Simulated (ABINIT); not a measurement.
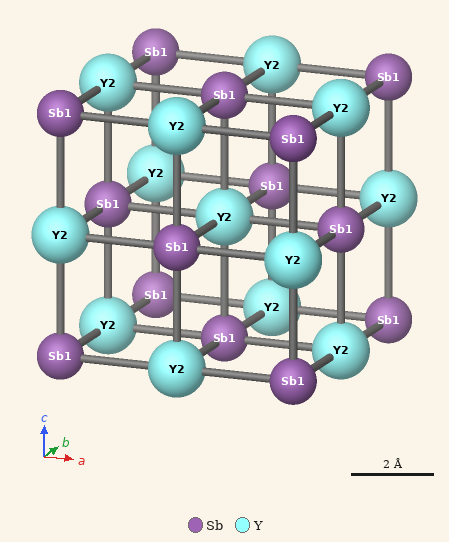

Fig. 1: The input geometry (ball-and-stick view of the cell 4 times as large as that of the calculation, set on its symmetry axes, seen slightly off an axis; atoms are numbered from 1 in the order of the input). An atom can appear more than once, as a periodic image.

## Run report: YSb, positron calculation (part 1 of 2)

System: YSb (Fm-3m, 2 atoms in the cell).
Method: Kohn-Sham DFT of a periodic cell, LDA, JTH PAW LDA v2.0, no spin polarisation (ABINIT 10.8.3).

The structure derives from an entry of the Crystallography Open Database.

**Input file**
```
# Datasets
ndtset 2

# Pseudopotentials
pp_dirpath "./"
pseudos "Sb.LDA_PW-JTH.xml, Y.LDA_PW-JTH.xml"

# Structure
acell 4.3769909755 4.3769909755 4.3769909755 Angstrom
rprim
     0.0000000000     0.7071067812     0.7071067812
     0.7071067812     0.0000000000     0.7071067812
     0.7071067812     0.7071067812     0.0000000000
ntypat 2
znucl 51 39
natom 2
typat 1 2
xred
            0.0            0.0            0.0
            1/2            1/2            1/2

# Plane-wave basis
ecut 13.0
pawecutdg 26.0

# Exchange and correlation
ixc 7

# SCF cycle
nstep 80

# Output
iomode 3
prteig 0
prtebands 0
prtwf 0

# Dataset 1: electrons
kptopt1 1
ngkpt1 6 6 6
nshiftk1 1
shiftk1 0.0 0.0 0.0
nband1 17
occopt1 3
tsmear1 0.05 eV
tolvrs1 1.0e-10
prtden1 1

# Dataset 2: positron in the electrons' density
positron2 1
ixcpositron2 1
getden2 1
kptopt2 0
nkpt2 1
kpt2 0.0 0.0 0.0
nband2 1
occopt2 2
occ2 1.0
posocc2 1.0
toldfe2 1.0e-7
nline2 10
nnsclo2 2
optforces2 0
optstress2 0
prtden2 0
```

Machine: 1 thread of Arm Neoverse V1, 112 GiB of memory available, shared host.

Launched with:
```bash
abinit run.abi > log 2>&1
```

**The program's output**
```
.Version 10.8.3 of ABINIT
 DATASET    1 : space group Fm -3 m (#225); Bravais cF (face-center cubic)
================================================================================
 Values of the parameters that define the memory need for DATASET  1.
     intxc =       0    ionmov =       0      iscf =      17    lmnmax =      18
     lnmax =       6     mgfft =      30  mpssoang =       3    mqgrid =    3001
     natom =       2  nloc_mem =       2    nspden =       1   nspinor =       1
    nsppol =       1      nsym =      48    n1xccc =       1    ntypat =       2
    occopt =       3   xclevel =       1
       mpw =         911          nfft =       27000          nkpt =          16
 PAW method is used; the additional fine FFT grid is defined by:
   mgfftf=        40    nfftf =     64000
================================================================================
================================================================================

 DATASET    2 : space group Fm -3 m (#225); Bravais cF (face-center cubic)
================================================================================
 Values of the parameters that define the memory need for DATASET  2.
     intxc =       0    ionmov =       0      iscf =      17    lmnmax =      18
     lnmax =       6     mgfft =      30  mpssoang =       3    mqgrid =    3001
     natom =       2  nloc_mem =       2    nspden =       1   nspinor =       1
    nsppol =       1      nsym =      48    n1xccc =       1    ntypat =       2
    occopt =       2   xclevel =       1
       mpw =         447          nfft =       27000          nkpt =           1
 PAW method is used; the additional fine FFT grid is defined by:
   mgfftf=        40    nfftf =     64000
================================================================================
================================================================================

--------------------------------------------------------------------------------
------------- Echo of variables that govern the present computation ------------
--------------------------------------------------------------------------------
 -outvars: echo values of preprocessed input variables --------
            acell      8.2713141993E+00  8.2713141993E+00  8.2713141993E+00 Bohr
              amu      1.21753000E+02  8.89058500E+01
             ecut      1.30000000E+01 Hartree
           getden1          0
           getden2          1
              ixc           7
           jdtset        1    2
           kptopt1          1
           kptopt2          0
         kptrlatt        6    0    0      0    6    0      0    0    6
          kptrlen1     4.96278852E+01
          kptrlen2     3.00000000E+01
            natom           2
            nband1         17
            nband2          1
           ndtset           2
            ngfft          30      30      30
          ngfftdg          40      40      40
             nkpt1         16
             nkpt2          1
            nline1          4
            nline2         10
           nnsclo1          0
           nnsclo2          2
            nstep          80
             nsym          48
           ntypat           2
           occopt1          3
           occopt2          2
        optforces1          2
        optforces2          0
        optstress1          1
        optstress2          0
        pawecutdg      2.60000000E+01 Hartree
         positron1          0
         positron2          1
           prtden1          1
           prtden2          0
        prtebands           0
           prteig           0
            prtwf           0
            rprim      0.0000000000E+00  7.0710678120E-01  7.0710678120E-01
                       7.0710678120E-01  0.0000000000E+00  7.0710678120E-01
                       7.0710678120E-01  7.0710678120E-01  0.0000000000E+00
           shiftk1     0.00000000E+00  0.00000000E+00  0.00000000E+00
           shiftk2     5.00000000E-01  5.00000000E-01  5.00000000E-01
          spgroup         225
           toldfe1     0.00000000E+00 Hartree
           toldfe2     1.00000000E-07 Hartree
           tolvrs1     1.00000000E-10
           tolvrs2     0.00000000E+00
           tsmear1     1.83746611E-03 Hartree
           tsmear2     1.00000000E-02 Hartree
            typat      1  2
           useylm           1
           xangst      0.0000000000E+00  0.0000000000E+00  0.0000000000E+00
                       3.0950000000E+00  3.0950000000E+00  3.0950000000E+00
            xcart      0.0000000000E+00  0.0000000000E+00  0.0000000000E+00
                       5.8487023597E+00  5.8487023597E+00  5.8487023597E+00
             xred      0.0000000000E+00  0.0000000000E+00  0.0000000000E+00
                       5.0000000000E-01  5.0000000000E-01  5.0000000000E-01
            znucl       51.00000   39.00000

================================================================================

 chkinp: Checking input parameters for consistency, jdtset=   1.

 chkinp: Checking input parameters for consistency, jdtset=   2.

================================================================================
== DATASET  1 ==================================================================

--- !DatasetInfo
iteration_state: {dtset: 1, }
dimensions: {natom: 2, nkpt: 16, mband: 17, nsppol: 1, nspinor: 1, nspden: 1, mpw: 911, }
cutoff_energies: {ecut:  13.0, pawecutdg:  26.0, }
electrons: {nelect:   2.60000000E+01, charge:   0.00000000E+00, occopt:   3.00000000E+00, tsmear:   1.83746611E-03, }
meta: {optdriver: 0, ionmov: 0, optcell: 0, iscf: 17, paral_kgb: 0, }
...

 Exchange-correlation functional for the present dataset will be:
  LDA: Perdew-Wang 92 LSD fit to Ceperley-Alder data - ixc=7
  J.P.Perdew and Y.Wang, PRB 45, 13244 (1992)

 Real(R)+Recip(G) space primitive vectors, cartesian coordinates (Bohr,Bohr^-1):
 R(1)=  0.0000000  5.8487024  5.8487024  G(1)= -0.0854890  0.0854890  0.0854890
 R(2)=  5.8487024  0.0000000  5.8487024  G(2)=  0.0854890 -0.0854890  0.0854890
 R(3)=  5.8487024  5.8487024  0.0000000  G(3)=  0.0854890  0.0854890 -0.0854890
 Unit cell volume ucvol=  4.0013686E+02 bohr^3
 Angles (23,13,12)=  6.00000000E+01  6.00000000E+01  6.00000000E+01 degrees

 Coarse grid specifications (used for wave-functions):

 getcut: wavevector=  0.0000  0.0000  0.0000  ngfft=  30  30  30
         ecut(hartree)=     13.000   => boxcut(ratio)=   2.23713

 getcut : COMMENT -
  Note that boxcut > 2.2 ; recall that boxcut=Gcut(box)/Gcut(sphere) = 2
  is sufficient for exact treatment of convolution.
  Such a large boxcut is a waste : you could raise ecut
  e.g. ecut=   16.265494 Hartrees makes boxcut=2

 Fine grid specifications (used for densities):

 getcut: wavevector=  0.0000  0.0000  0.0000  ngfft=  40  40  40
         ecut(hartree)=     26.000   => boxcut(ratio)=   2.10685

--- Pseudopotential description ------------------------------------------------
- pspini: atom type   1  psp file is ./Sb.LDA_PW-JTH.xml
 Pseudopotential format is: paw10
 basis_size (lnmax)=  6 (lmn_size= 18), orbitals=   0   0   1   1   2   2
 Spheres core radius: rc_sph= 2.40089151
 Shapefunction is BESSEL type: shapef(r,l)=aa(1,l)*jl(q(1,l)*r)+aa(2,l)*jl(q(2,l)*r)
 Radius for shape functions =  2.00542650
 Compensation charge density is not taken into account in XC energy/potential

- pspini: atom type   2  psp file is ./Y.LDA_PW-JTH.xml
 Pseudopotential format is: paw10
 basis_size (lnmax)=  6 (lmn_size= 18), orbitals=   0   0   1   1   2   2
 Spheres core radius: rc_sph= 2.22006614
 Shapefunction is BESSEL type: shapef(r,l)=aa(1,l)*jl(q(1,l)*r)+aa(2,l)*jl(q(2,l)*r)
 Radius for shape functions =  1.86063522
 Compensation charge density is not taken into account in XC energy/potential

   1.00461924E+03                                ecore*ucvol(ha*bohr**3)
--------------------------------------------------------------------------------

================================================================================

--- !BeginCycle
iteration_state: {dtset: 1, }
solver: {iscf: 17, nstep: 80, nline: 4, wfoptalg: 10, }
tolerances: {tolvrs: 1.00E-10, }
...

     iter   Etot(hartree)      deltaE(h)  residm     nres2
 ETOT  1  -121.34207119042    -1.213E+02 1.079E+00 2.834E+00
 ETOT  2  -121.73890078769    -3.968E-01 2.056E-02 9.386E-01
 ETOT  3  -121.73717442764     1.726E-03 2.282E-03 2.850E-01
 ETOT  4  -121.73660983651     5.646E-04 1.727E-03 4.219E-03
 ETOT  5  -121.73660442530     5.411E-06 5.404E-04 1.266E-03
 ETOT  6  -121.73660364746     7.778E-07 7.232E-04 1.005E-04
 ETOT  7  -121.73660354699     1.005E-07 2.605E-04 8.092E-07
 ETOT  8  -121.73660355160    -4.612E-09 9.007E-04 9.880E-07
 ETOT  9  -121.73660355112     4.828E-10 1.443E-04 9.417E-08
 ETOT 10  -121.73660355115    -3.014E-11 5.014E-04 1.366E-08
 ETOT 11  -121.73660355117    -1.612E-11 7.277E-05 2.656E-10
 ETOT 12  -121.73660355117     1.705E-13 2.226E-04 6.660E-11

 At SCF step   12       nres2   =  6.66E-11 < tolvrs=  1.00E-10 =>converged.

 Cartesian components of stress tensor (hartree/bohr^3)
  sigma(1 1)=  1.60349379E-04  sigma(3 2)=  0.00000000E+00
  sigma(2 2)=  1.60349379E-04  sigma(3 1)=  0.00000000E+00
  sigma(3 3)=  1.60349379E-04  sigma(2 1)=  0.00000000E+00

--- !ResultsGS
iteration_state: {dtset: 1, }
comment   : Summary of ground state results
lattice_vectors:
- [  0.0000000,   5.8487024,   5.8487024, ]
- [  5.8487024,   0.0000000,   5.8487024, ]
- [  5.8487024,   5.8487024,   0.0000000, ]
lattice_lengths: [   8.27131,    8.27131,    8.27131, ]
lattice_angles: [ 60.000,  60.000,  60.000, ] # degrees, (23, 13, 12)
lattice_volume:   4.0013686E+02
convergence: {deltae:  1.705E-13, res2:  6.660E-11, residm:  2.226E-04, diffor: null, }
etotal    :  -1.21736604E+02
entropy   :   0.00000000E+00
fermie    :   2.59947216E-01
cartesian_stress_tensor: # hartree/bohr^3
- [  1.60349379E-04,   0.00000000E+00,   0.00000000E+00, ]
- [  0.00000000E+00,   1.60349379E-04,   0.00000000E+00, ]
- [  0.00000000E+00,   0.00000000E+00,   1.60349379E-04, ]
pressure_GPa:  -4.7176E+00
xred      :
- [  0.0000E+00,   0.0000E+00,   0.0000E+00, Sb]
- [  5.0000E-01,   5.0000E-01,   5.0000E-01,  Y]
cartesian_forces: # hartree/bohr
- [ -0.00000000E+00,  -0.00000000E+00,  -0.00000000E+00, ]
- [ -0.00000000E+00,  -0.00000000E+00,  -0.00000000E+00, ]
force_length_stats: {min:   0.00000000E+00, max:   0.00000000E+00, mean:   0.00000000E+00, }
...

 Integrated electronic density in atomic spheres:
 ------------------------------------------------
 Atom  Sphere_radius  Integrated_density
    1        2.40089         12.62099128
    2        2.22007          8.04815742

================================================================================

 ----iterations are completed or convergence reached----

 Mean square residual over all n,k,spin=   15.078E-07; max=  22.257E-05
 reduced coordinates (array xred) for    2 atoms
       0.000000000000      0.000000000000      0.000000000000
       0.500000000000      0.500000000000      0.500000000000
 rms dE/dt=  0.0000E+00; max dE/dt=  0.0000E+00; dE/dt below (all hartree)
    1       0.000000000000      0.000000000000      0.000000000000
    2       0.000000000000      0.000000000000      0.000000000000

 cartesian coordinates (angstrom) at end:
    1      0.00000000000000     0.00000000000000     0.00000000000000
    2      3.09500000002725     3.09500000002725     3.09500000002725

 cartesian forces (hartree/bohr) at end:
    1     -0.00000000000000    -0.00000000000000    -0.00000000000000
    2     -0.00000000000000    -0.00000000000000    -0.00000000000000
 frms,max,avg= 0.0000000E+00 0.0000000E+00   0.000E+00  0.000E+00  0.000E+00 h/b
```
